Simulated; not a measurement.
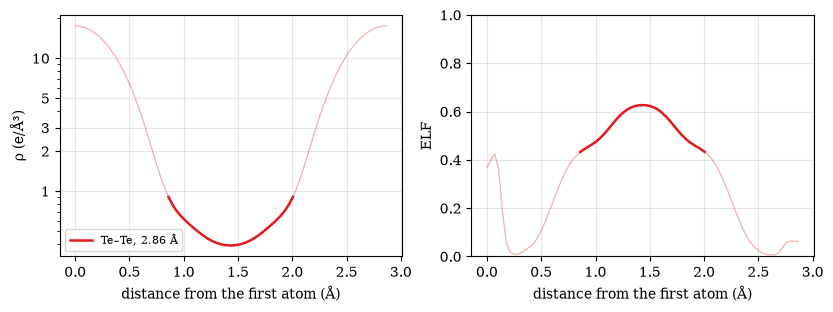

Te. Valence charge density (pseudo) and electron localisation function along straight lines between neighbouring atoms. Thin, pale parts lie inside the atomic spheres.

Space group P3₁21.

Theory: Kohn-Sham DFT of a periodic cell, PBEsol, built-in PAW.

The density is the valence pseudo-density of a PAW calculation; it isn't the true density close to the nuclei.

```
CELL_PARAMETERS angstrom
4.45400 0.00000 0.00000
-2.22700 3.85728 0.00000
0.00000 0.00000 5.92400
ATOMIC_POSITIONS crystal
Te 0.73100 0.73100 0.00000
Te 0.00000 0.26900 0.66667
Te 0.26900 0.00000 0.33333
```

> What can be read from the curves?

Te–Te (2.86 Å): ρ at the midpoint is about 0.39 e/Å³; the ELF peaks at about 0.65 between the atoms.

Timing: the PBEsol band structure behind this (3 atoms in its input) took 19 s of wall time on 2 threads of Intel Xeon at 2.5 GHz (Skylake/Cascade Lake), with a peak memory of 0.51 GiB. The host was shared, so the time is rough. The program was a development build.
